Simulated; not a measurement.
# BN (F-43m): V_N-H, q = +1

Wanted: the geometry of V_N-H at charge +1 in BN (F-43m), and the states that it brings. We take a cell of 72 host atoms with 1 N taken out and 1 H put in.

Program: an electronic-structure code. Level of theory: plane-wave PAW DFT, PBEsol; relaxation and single points of a defect supercell at fixed charge in a uniform background. Results are calculated unless marked as measured.

### Step 1. Starting point

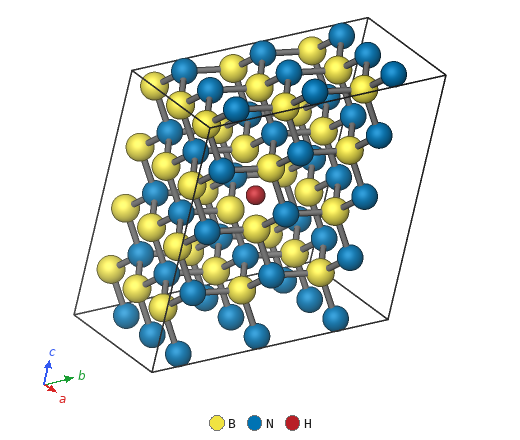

The cell as given, slightly off an axis (boron yellow, nitrogen blue, hydrogen red). Some periodic images of atoms are drawn too.

The cell holds 72 atoms: 36 B, 35 N and 1 H. Cell: a = 7.649 Å, b = 7.649 Å, c = 10.199 Å, α = 60.0°, β = 60.0°, γ = 60.0°. It derives from BN (space group F-43m). Nearest the centre at fractional (0.417, 0.417, 0.562): H72 at 0.14 Å, B60 at 1.56 Å, B44 at 1.56 Å, B38 at 1.56 Å, B37 at 1.56 Å, N61 at 2.55 Å, N45 at 2.55 Å, N39 at 2.55 Å. The cell carries charge +1.

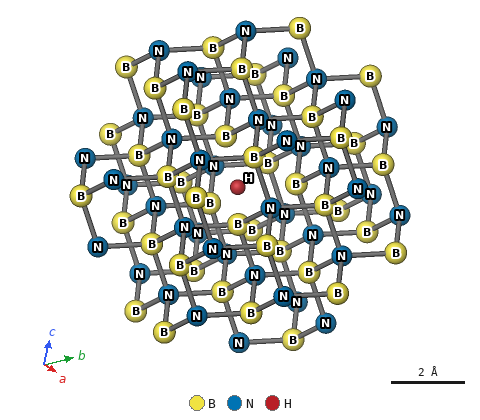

The atoms within 5 Å of the centre.

As a file:

```xyz
72
Lattice="0.0000 5.4087 5.4087 5.4087 0.0000 5.4087 7.2116 7.2116 0.0000" Properties=species:S:1:pos:R:3 pbc="T T T"
B     0.0000    0.0000    0.0000
N     0.9014    0.9014    0.9014
B     1.8029    1.8029    0.0000
N     2.7043    2.7043    0.9014
B     3.6058    3.6058    0.0000
N     4.5072    4.5072    0.9014
B     5.4087    5.4087    0.0000
N     6.3101    6.3101    0.9014
B     1.8029    0.0000    1.8029
N     2.7043    0.9014    2.7043
B     3.6058    1.8029    1.8029
N     4.5072    2.7043    2.7043
B     5.4087    3.6058    1.8029
N     6.3101    4.5072    2.7043
B     7.2116    5.4087    1.8029
N     8.1130    6.3101    2.7043
B     3.6058    0.0000    3.6058
N     4.5072    0.9014    4.5072
B     5.4087    1.8029    3.6058
N     6.3101    2.7043    4.5072
B     7.2116    3.6058    3.6058
N     8.1130    4.5072    4.5072
B     9.0145    5.4087    3.6058
N     9.9159    6.3101    4.5072
B     0.0000    1.8029    1.8029
N     0.9014    2.7043    2.7043
B     1.8029    3.6058    1.8029
N     2.7043    4.5072    2.7043
B     3.6058    5.4087    1.8029
N     4.5072    6.3101    2.7043
B     5.4087    7.2116    1.8029
N     6.3101    8.1130    2.7043
B     1.8029    1.8029    3.6058
N     2.7043    2.7043    4.5072
B     3.6058    3.6058    3.6058
N     4.5072    4.5072    4.5072
B     5.4087    5.4087    3.6058
B     7.2116    7.2116    3.6058
N     8.1130    8.1130    4.5072
B     3.6058    1.8029    5.4087
N     4.5072    2.7043    6.3101
B     5.4087    3.6058    5.4087
N     6.3101    4.5072    6.3101
B     7.2116    5.4087    5.4087
N     8.1130    6.3101    6.3101
B     9.0145    7.2116    5.4087
N     9.9159    8.1130    6.3101
B     0.0000    3.6058    3.6058
N     0.9014    4.5072    4.5072
B     1.8029    5.4087    3.6058
N     2.7043    6.3101    4.5072
B     3.6058    7.2116    3.6058
N     4.5072    8.1130    4.5072
B     5.4087    9.0145    3.6058
N     6.3101    9.9159    4.5072
B     1.8029    3.6058    5.4087
N     2.7043    4.5072    6.3101
B     3.6058    5.4087    5.4087
N     4.5072    6.3101    6.3101
B     5.4087    7.2116    5.4087
N     6.3101    8.1130    6.3101
B     7.2116    9.0145    5.4087
N     8.1130    9.9159    6.3101
B     3.6058    3.6058    7.2116
N     4.5072    4.5072    8.1130
B     5.4087    5.4087    7.2116
N     6.3101    6.3101    8.1130
B     7.2116    7.2116    7.2116
N     8.1130    8.1130    8.1130
B     9.0145    9.0145    7.2116
N     9.9159    9.9159    8.1130
H     6.2301    6.3902    4.4272
```

Known beforehand: the electronic dielectric constant, 4.63, and the static one, 6.91, computed on the host (DFPT, PBEsol).

The cell's shortest repeat is 7.6 Å.

Spin is on, and the cell's moment is fixed at 1 μB.

### Step 2. Geometry, PBEsol

Each atom starts 0.08 Å or so off its site in a random direction. Forces are taken at one point at (¼, ¼, ¼). The cell holds 1 electron fewer than the neutral one, with a uniform background that keeps it neutral on the whole. The electron count is odd, so at least one spin is unpaired; this run locks the moment at 1 μB.

Input file qp1_M1.relax/input.yaml:

```yaml
crystal:
  lattice:
    - [0.0, 1.8028977, 1.8028977]
    - [1.8028977, 0.0, 1.8028977]
    - [1.8028977, 1.8028977, 0.0]
  atoms:
    - { symbol: B, position: [0.0, 0.0, 0.0] }
    - { symbol: "N", position: [0.25, 0.25, 0.25] }
  supercell: [3, 3, 4]
  defects:
    - { vacancy: 37 }
    - { interstitial: { symbol: H, position: [0.424066, 0.394467, 0.56805] } }
total_charge: 1
basis:
  ecutwfc: 420
  xc_grid: 2
hamiltonian:
  xc: pbesol
kpoints:
  mp_grid: { grid: [1, 1, 1], shift: [0.25, 0.25, 0.25] }
magnetization:
  spin_polarized: true
  initial_magnetization: 1
  spin_locking: { lock_magnetization: hard }
scf:
  occupations: { method: fixed }
  max_iter: 80
output:
  forces: true
  charged_corrections:
    epsilon: 4.63
    static_epsilon: 6.91
    defect_position: [0.416667, 0.416667, 0.5625]
relax:
  f_tol: 0.01
  max_steps: 80
  random_displacement: { amplitude: 0.08, seed: 9785 }
checkpoint:
  write: "../qp1_M1.relax.run"
  compress: false
  write_wavefunctions: true
  write_every: 100000
```

Launch:

```console
> dft run input.yaml --threads 2 --pin off --max-ram 3768MiB --backend cpu --events-out ev --progress --plain --runs-dir out
```

Numbers of over 12 decimals in the logs are rounded to 6 here.

The log of the run:

```text
[... repeated set-up lines and file paths are left out, and long positions are rounded to six places ...]
Engine: dft, x86_64-unknown-linux-gnu
Pseudopotentials: kind: paw
Pseudopotential: B, paw, valence charge 3, recommended cutoff 420 eV (normal), B.paw
Pseudopotential: N, paw, valence charge 5, recommended cutoff 420 eV (normal), N.paw
Pseudopotential: H, paw, valence charge 1, recommended cutoff 420 eV (normal), H.paw
Functional definition: PBEsol
  exchange = pbesol_x
  correlation = pbesol_c
Crystal: 72 atoms, lattice volume = 421.935 Å³
Basis set: ecut = 420 eV, 8255 PW (Γ), exchange–correlation on 108×108×144 points (8 copies of the dense FFT grid, shifted against one another)
Bands: 214, of which v1, the nominal top of the filled ones, is band 142 counted from 1 (141 counted from 0)
Symmetry: 1 space group operations
k-points: 1
Non-local potential: B, projectors of the file, l = 0: 2, l = 1: 2, l = 2: 1
Non-local potential: N, projectors of the file, l = 0: 2, l = 1: 2, l = 2: 1
Non-local potential: H, projectors of the file, l = 0: 2, l = 1: 1
PAW form: soft (Blöchl's): semilocal exchange-correlation on the pseudo side does not see the compensation charge
PAW frozen core: B, regenerated for the run's functional, and the local potential with it (the file was generated under x = pbe(κ = 0.804, μ = 0.219515), c = pbe(β = 0.066725))
PAW frozen core: N, regenerated for the run's functional, and the local potential with it (the file was generated under x = pbe(κ = 0.804, μ = 0.219515), c = pbe(β = 0.066725))
PAW one-centre angular grid: B, 110 points (default); XC on 64 Gauss nodes
PAW one-centre angular grid: N, 110 points (default); XC on 64 Gauss nodes
PAW one-centre angular grid: H, 110 points (default); XC on 64 Gauss nodes
Initial density: superposition of atomic densities (chi_scale 0.1, normalization cell, long waves kept (reshape's long-wave potential 0.20 eV rms))
Starting moments: Σ|m| = 1 μB on 72 of 72 sites
Initial wavefunctions: pseudopotential atomic-orbital guess
Functional: x = pbesol(κ = 0.804, μ = 0.123457), c = pbesol(β = 0.046)
SCF iter   1: F=—  HF=-18875.522493 eV  |F-HF|=—  |Δ(HF+E_count)|=         —  Δρ=7.41e-2 (↑7.31e-2 ↓7.41e-2)  dr2=7.52e1  dr2_m=1.16e-1  M=1.000 μB ∫|m|=1.002 μB  β_m=0.30  ethr=3.10e-3  ⟨swp⟩=5.0  Hψ=1462  notcnv=0  defer=140
preconditioner: auto → Resta (q_TF=auto, 2.553 Å⁻¹)  ε∞=3.9  [insulator: Δε(μ)=0.066 eV  Ē_g=17.826 eV  n_scr=120 (ndim 8)  ℏωp=30.4 eV  f_vac=0.000  ε∞_Penn≈3.9]
spin=Collinear: Resta preconditioning applied to the charge; magnetization (m = ρ↑ − ρ↓) channel mixes plain (no charge-response kernel on spin).
SCF iter   2: F=—  HF=-18859.025632 eV  |F-HF|=—  |Δ(HF+E_count)|=    1.65e1  Δρ=4.58e-2 (↑4.58e-2 ↓4.58e-2)  dr2=2.68e1  dr2_m=1.16e-1  M=1.000 μB ∫|m|=1.006 μB  β_m=0.50  ethr=3.10e-3  ⟨swp⟩=2.0  Hψ=724  notcnv=0  defer=140
SCF iter   3: F=—  HF=-18850.830276 eV  |F-HF|=—  |Δ(HF+E_count)|=    8.20e0  Δρ=2.13e-2 (↑2.13e-2 ↓1.46e-2)  dr2=4.11e0  dr2_m=2.09e-1  M=1.000 μB ∫|m|=1.070 μB  β_m=0.54  ethr=3.10e-3  ⟨swp⟩=2.5  Hψ=656  notcnv=0  defer=140
SCF iter   4: F=—  HF=-18850.128034 eV  |F-HF|=—  |Δ(HF+E_count)|=   7.02e-1  Δρ=9.53e-3 (↑9.53e-3 ↓5.92e-3)  dr2=7.94e-1  dr2_m=5.14e-2  M=1.000 μB ∫|m|=1.066 μB  β_m=0.55  ethr=1.45e-3  ⟨swp⟩=2.5  Hψ=452  notcnv=0  defer=141
SCF iter   5: F=—  HF=-18850.042018 eV  |F-HF|=—  |Δ(HF+E_count)|=   8.60e-2  Δρ=4.00e-3 (↑4.00e-3 ↓1.45e-3)  dr2=9.00e-2  dr2_m=1.41e-2  M=1.000 μB ∫|m|=1.041 μB  β_m=0.62  ethr=2.80e-4  ⟨swp⟩=2.5  Hψ=509  notcnv=0  defer=141
SCF iter   6: F=—  HF=-18850.050733 eV  |F-HF|=—  |Δ(HF+E_count)|=   8.71e-3  Δρ=1.56e-3 (↑1.56e-3 ↓7.72e-4)  dr2=1.81e-2  dr2_m=1.69e-3  M=1.000 μB ∫|m|=1.042 μB  β_m=0.66  ethr=3.18e-5  ⟨swp⟩=2.5  Hψ=405  notcnv=0  defer=141
SCF iter   7: F=—  HF=-18850.053520 eV  |F-HF|=—  |Δ(HF+E_count)|=   2.79e-3  Δρ=1.63e-3 (↑1.63e-3 ↓3.07e-4)  dr2=1.50e-2  dr2_m=2.55e-3  M=1.000 μB ∫|m|=1.043 μB  β_m=0.58  ethr=6.38e-6  ⟨swp⟩=2.0  Hψ=402  notcnv=0  defer=141
SCF iter   8: F=—  HF=-18850.053988 eV  |F-HF|=—  |Δ(HF+E_count)|=   4.68e-4  Δρ=1.62e-3 (↑1.62e-3 ↓1.81e-4)  dr2=1.50e-2  dr2_m=2.53e-3  M=1.000 μB ∫|m|=1.043 μB  β_m=0.79  ethr=5.30e-6  ⟨swp⟩=1.5  Hψ=294  notcnv=0  defer=140
SCF iter   9: F=—  HF=-18850.054015 eV  |F-HF|=—  |Δ(HF+E_count)|=   2.61e-5  Δρ=9.07e-4 (↑9.07e-4 ↓6.87e-5)  dr2=4.88e-3  dr2_m=7.90e-4  M=1.000 μB ∫|m|=1.043 μB  β_m=0.90  ethr=5.28e-6  ⟨swp⟩=2.0  Hψ=401  notcnv=0  defer=138
SCF iter  10: F=—  HF=-18850.053915 eV  |F-HF|=—  |Δ(HF+E_count)|=   9.94e-5  Δρ=1.37e-4 (↑1.37e-4 ↓1.90e-5)  dr2=1.16e-4  dr2_m=1.75e-5  M=1.000 μB ∫|m|=1.043 μB  β_m=0.86  ethr=1.72e-6  ⟨swp⟩=2.0  Hψ=401  notcnv=0  defer=137
SCF iter  11: F=—  HF=-18850.053652 eV  |F-HF|=—  |Δ(HF+E_count)|=   2.63e-4  Δρ=3.54e-5 (↑3.54e-5 ↓5.13e-6)  dr2=7.62e-6  dr2_m=1.19e-6  M=1.000 μB ∫|m|=1.043 μB  β_m=0.93  ethr=4.11e-8  ⟨swp⟩=2.5  Hψ=535  notcnv=0  defer=137
SCF iter  12: F=—  HF=-18850.053652 eV  |F-HF|=—  |Δ(HF+E_count)|=   4.26e-8  Δρ=1.16e-5 (↑1.16e-5 ↓3.22e-6)  dr2=8.85e-7  dr2_m=1.14e-7  M=1.000 μB ∫|m|=1.043 μB  β_m=0.76  ethr=8.83e-10  ⟨swp⟩=3.0  Hψ=983  notcnv=0
SCF iter  13: F=-18850.053652 eV  HF=-18850.053652 eV  |F-HF|=6.40e-9  |Δ(HF+E_count)|=   6.21e-8  Δρ=1.46e-6 (↑1.46e-6 ↓7.76e-7)  dr2=1.40e-8  dr2_m=2.64e-9  M=1.000 μB ∫|m|=1.043 μB  ethr=3.13e-10  ⟨swp⟩=3.0  Hψ=739  notcnv=0
SCF 1 converged in 13 iterations: F = -18850.053652 eV  dr2 = 1.40e-8
  greatest PAW one-centre occupation: 0.792 electrons in one spin orbital (limit 2), on the N atom at site 21 (counted from 0), in its partial waves of l = 0
relax step   1: F+E_penalty+E_count = -18850.05365177 eV  Δ(F+E_penalty+E_count) = +0.000e0 eV  max|allowed force component| = 5.044e0 eV/Å  Δτ_max = 0.0000 Å  (13 SCF iters, dr2 threshold 2.50e-6 eV, accepted)
[... the SCF cycles and remarks between the steps are left out from here to the last step ...]
relax step   2: F+E_penalty+E_count = -18857.11222370 eV  Δ(F+E_penalty+E_count) = -7.059e0 eV  max|allowed force component| = 2.201e0 eV/Å  Δτ_max = 0.1117 Å  (6 SCF iters, dr2 threshold 1.00e-4 eV, accepted)
relax step   3: F+E_penalty+E_count = -18859.17396175 eV  Δ(F+E_penalty+E_count) = -2.062e0 eV  max|allowed force component| = 1.352e0 eV/Å  Δτ_max = 0.1158 Å  (7 SCF iters, dr2 threshold 1.00e-4 eV, accepted)
relax step   4: F+E_penalty+E_count = -18859.35134285 eV  Δ(F+E_penalty+E_count) = -1.774e-1 eV  max|allowed force component| = 4.705e-1 eV/Å  Δτ_max = 0.0767 Å  (5 SCF iters, dr2 threshold 1.00e-4 eV, accepted)
[...]
relax step  10: F+E_penalty+E_count = -18859.58952834 eV  Δ(F+E_penalty+E_count) = +2.809e-3 eV  max|allowed force component| = 2.477e-1 eV/Å  Δτ_max = 0.1476 Å  (7 SCF iters, dr2 threshold 6.05e-6 eV, rejected (line search))
relax step  11: F+E_penalty+E_count = -18859.61116219 eV  Δ(F+E_penalty+E_count) = -1.882e-2 eV  max|allowed force component| = 9.552e-2 eV/Å  Δτ_max = 0.0717 Å  (8 SCF iters, accepted)
relax step  12: F+E_penalty+E_count = -18859.61439810 eV  Δ(F+E_penalty+E_count) = -3.236e-3 eV  max|allowed force component| = 4.718e-2 eV/Å  Δτ_max = 0.0570 Å  (6 SCF iters, dr2 threshold 1.16e-6 eV, accepted)
relax step  13: F+E_penalty+E_count = -18859.61477176 eV  Δ(F+E_penalty+E_count) = -3.737e-4 eV  max|allowed force component| = 3.940e-2 eV/Å  Δτ_max = 0.0080 Å  (6 SCF iters, dr2 threshold 4.27e-7 eV, accepted)
relax step  14: F+E_penalty+E_count = -18859.61510415 eV  Δ(F+E_penalty+E_count) = -3.324e-4 eV  max|allowed force component| = 1.164e-2 eV/Å  Δτ_max = 0.0018 Å  (6 SCF iters, dr2 threshold 3.79e-7 eV, accepted)
relax step  15: F+E_penalty+E_count = -18859.61509634 eV  Δ(F+E_penalty+E_count) = +7.809e-6 eV  max|allowed force component| = 1.407e-2 eV/Å  Δτ_max = 0.0024 Å  (5 SCF iters, rejected (line search))
relax step  16: F+E_penalty+E_count = -18859.61510415 eV  Δ(F+E_penalty+E_count) = +1.564e-10 eV  max|allowed force component| = 1.164e-2 eV/Å  Δτ_max = 0.0000 Å  (5 SCF iters, accepted)
relax step  17: F+E_penalty+E_count = -18859.61509625 eV  Δ(F+E_penalty+E_count) = +7.900e-6 eV  max|allowed force component| = 1.409e-2 eV/Å  Δτ_max = 0.0024 Å  (5 SCF iters, rejected (line search))
relax step  18: F+E_penalty+E_count = -18859.61509601 eV  Δ(F+E_penalty+E_count) = +8.139e-6 eV  max|allowed force component| = 1.401e-2 eV/Å  Δτ_max = 0.0012 Å  (5 SCF iters, rejected (line search))
SCF iter   1: F=—  HF=-18859.615124 eV  |F-HF|=—  |Δ(HF+E_count)|=         —  Δρ=3.23e-5 (↑3.23e-5 ↓2.95e-5)  dr2=1.29e-5  dr2_m=2.05e-7  M=1.000 μB ∫|m|=1.086 μB  β_m=0.30  ethr=3.18e-8  ⟨swp⟩=4.0  Hψ=827  notcnv=0  defer=137
SCF iter   2: F=—  HF=-18859.615122 eV  |F-HF|=—  |Δ(HF+E_count)|=   2.22e-6  Δρ=2.16e-5 (↑2.16e-5 ↓1.99e-5)  dr2=5.31e-6  dr2_m=9.89e-8  M=1.000 μB ∫|m|=1.086 μB  β_m=0.57  ethr=4.55e-9  ⟨swp⟩=1.0  Hψ=444  notcnv=0  defer=137
SCF iter   3: F=—  HF=-18859.615120 eV  |F-HF|=—  |Δ(HF+E_count)|=   1.52e-6  Δρ=3.76e-6 (↑3.76e-6 ↓3.47e-6)  dr2=1.21e-7  dr2_m=4.68e-9  M=1.000 μB ∫|m|=1.086 μB  β_m=0.63  ethr=1.87e-9  ⟨swp⟩=2.0  Hψ=504  notcnv=0  defer=137
iter 4 did not close the SCF: its close was put off for a magnetic moment that had not settled (scf_convergence_deferred on its scf_iter line)
SCF iter   4: F=-18859.615120 eV  HF=-18859.615120 eV  |F-HF|=2.49e-9  |Δ(HF+E_count)|=   2.01e-8  Δρ=8.86e-7 (↑8.86e-7 ↓8.51e-7)  dr2=8.21e-9  dr2_m=3.99e-10  M=1.000 μB ∫|m|=1.086 μB  β_m=0.73  ethr=3.53e-11  ⟨swp⟩=3.0  Hψ=994  notcnv=0
SCF iter   5: F=-18859.615120 eV  HF=-18859.615120 eV  |F-HF|=5.46e-11  |Δ(HF+E_count)|=  2.73e-10  Δρ=1.92e-7 (↑1.90e-7 ↓1.92e-7)  dr2=4.10e-10  dr2_m=2.73e-11  M=1.000 μB ∫|m|=1.086 μB  ethr=2.90e-12  ⟨swp⟩=1.0  Hψ=936  notcnv=0
SCF 19 converged in 5 iterations: F = -18859.615120 eV  dr2 = 4.10e-10
relax step  19: F+E_penalty+E_count = -18859.61512045 eV  Δ(F+E_penalty+E_count) = -1.630e-5 eV  max|allowed force component| = 9.619e-4 eV/Å  Δτ_max = 0.0006 Å  (5 SCF iters, accepted)
NSCF: frozen V_eff on 1 k-points
the band table was solved once a step of the walk had ended and its energy, with any forces and stress, was formed, with the checks that follow a solve (2324 applications of the Hamiltonian). They found nothing against the state; [...]
SCF converged after 5 iterations
Magnetization: 1.0000 μB (142.0000 up, 141.0000 down)
Absolute magnetization: 1.0880 μB (∫|ρ↑−ρ↓|, with the PAW one-centre terms)
Spin contamination: 0.0027 ħ² per cell (⟨S²⟩ above its minimum at these occupations)
Per-site moments (μB) at R_I (Å): [(0.000148731, 0.642701), (0.000208407, 0.640965), (0.000318811, 0.643057), [... 69 left out ...]
Free energy (F): -18859.615120 eV
Harris-Foulkes:  -18859.615120 eV  (|F-HF|=5.46e-11)
Internal energy: -18859.615120 eV  (E = F + TS)
E sigma→0 (E₀):  -18859.615120 eV
Fermi energy:    13.771758 (↑ 13.771758, ↓ 10.764798) eV
--- Per-component energies (eV) ---
  E_band       = 893.250689
  E_kinetic    = 6535.779138
  E_local      = -6379.057120  (includes V_loc(G=0)·N_el)
  E_nonlocal   = 1997.814084
  E_hartree    = 1810.160050
  E_xc         = -3275.504897
  E_vxc        = -4087.252895  (∫ρ·V_xc dr)
  E_paw        = -7026.419557  (= ΣΔE_a)
  E_vpaw       = -794.354935  (= ΣTr[D̂ρ^β])
  E_aug_tail   = 0.002267  (compensation charges beyond the density's cutoff)
  E_ewald      = -12523.902138
  E_core_change = 1.513052  (= ΣΔE_core)
  E_smearing   = -0.000000  (= −TS)
  E_closure    = 0.000000  (closes the sum)
  E_deformation_potential = 20.755284  (in the stress; not in F)
  Σ components = -18859.615120   (vs F -18859.615120, Δ=0.00e0)
--- Forces (eV/Å), atoms counted from 1 ---
  atom   1  B     -0.00025863    -0.00005305    -0.00002210
  atom   2  N     -0.00010662    -0.00011571     0.00008193
  [... 34 atoms left out ...]
  atom  37  B     -0.00007732     0.00007280     0.00020096
  atom  38  B     -0.00008158     0.00092538     0.00080777
  atom  39  N     -0.00029028    -0.00003348    -0.00053654
  [... 3 atoms left out ...]
  atom  43  N     -0.00059772    -0.00010226     0.00007912
  atom  44  B      0.00039812     0.00000623    -0.00033587
  atom  45  N      0.00022127     0.00009456    -0.00013325
  [... 13 atoms left out ...]
  atom  59  N      0.00023743    -0.00067353    -0.00040246
  atom  60  B      0.00095375     0.00043387    -0.00093295
  atom  61  N      0.00018498    -0.00013552    -0.00061930
  [... 10 atoms left out ...]
  atom  72  H      0.00096195     0.00087988     0.00057555
  max |Σ_I F_I| component: 2.95e-6 eV/Å
--- Charged-cell corrections in eV (Makov–Payne, q = +1.000 e, ε = 6.910) ---
  F (periodic)     = -18859.615120  (uncorrected; the corrections below are reported, never added to it)
  E_corr1          = +0.394852  (monopole, q²α_M/2εL)
  F Makov-Payne    = -18859.220268  (F + E_corr1; no measured alignment; for a localised charge, not one spread in a band: unchecked)
  no potential alignment in this run, which stands beside a crystal: run the host's input off dft write-host-input, and read the two finished runs by dft place-levels (neither reads a slab, a wire or a sheet, whose cell leaves a vacuum)
--- Band table (eV) ---
  k-point 0 ↑: bands = ["-9.0699", "-7.9053", "-7.6855", "-7.5154", [... 206 left out ...] "22.8909", "22.9321", "22.9615", "22.9638"]
  k-point 0 ↓: bands = ["-9.0571", "-7.8929", "-7.6742", "-7.5043", [... 206 left out ...] "22.9016", "22.9465", "22.9785", "22.9890"]
--- Relaxed structure (19 steps of the walk, 15 accepted, 0 SCFs on fresh bases) ---
  F+E_penalty+E_count = -18859.61512045 eV   max|allowed force component| = 9.619e-4 eV/Å
  atoms:
    - { symbol: B, position: [-0.000625, 0.001154, 0.000163] }
    - { symbol: N, position: [0.083089, 0.084868, 0.062714] }
    [... 34 atoms left out ...]
    - { symbol: B, position: [0.325544, 0.327320, 0.494572] }
    - { symbol: B, position: [0.325728, 0.327516, 0.771161] }
    - { symbol: N, position: [0.416393, 0.418176, 0.813120] }
    [... 3 atoms left out ...]
    - { symbol: N, position: [0.416785, 0.747946, 0.315027] }
    - { symbol: B, position: [0.326997, 0.693423, 0.495542] }
    - { symbol: N, position: [0.417186, 0.750959, 0.563238] }
    [... 13 atoms left out ...]
    - { symbol: N, position: [0.746179, 0.418560, 0.315021] }
    - { symbol: B, position: [0.691667, 0.328767, 0.495532] }
    - { symbol: N, position: [0.749183, 0.418963, 0.563236] }
    [... 10 atoms left out ...]
    - { symbol: H, position: [0.392314, 0.394087, 0.544500] }
```

It took 6.2 min on 2 threads of AMD EPYC 7R43, shared host; peak memory 1.4 GiB; 12 min of CPU time.

(Part 1 of 2 ends here.)

[Logs are printed without paths, hosts, clocks, repeated set-up lines and the standing remarks that a program may print on its own settings, such as how far it seeks lower states.]

[Hosts, paths, dates, database ids (printed as entryN), source tags and the programs' standing remarks are cut or masked in the printed files.]

[A defect's name tells the site on which it was built; relaxed atoms can leave that site.]

[For some hosts the program warned that the k-mesh of the response run may be too coarse for force constants and the static dielectric constant; such warnings are not shown here.]
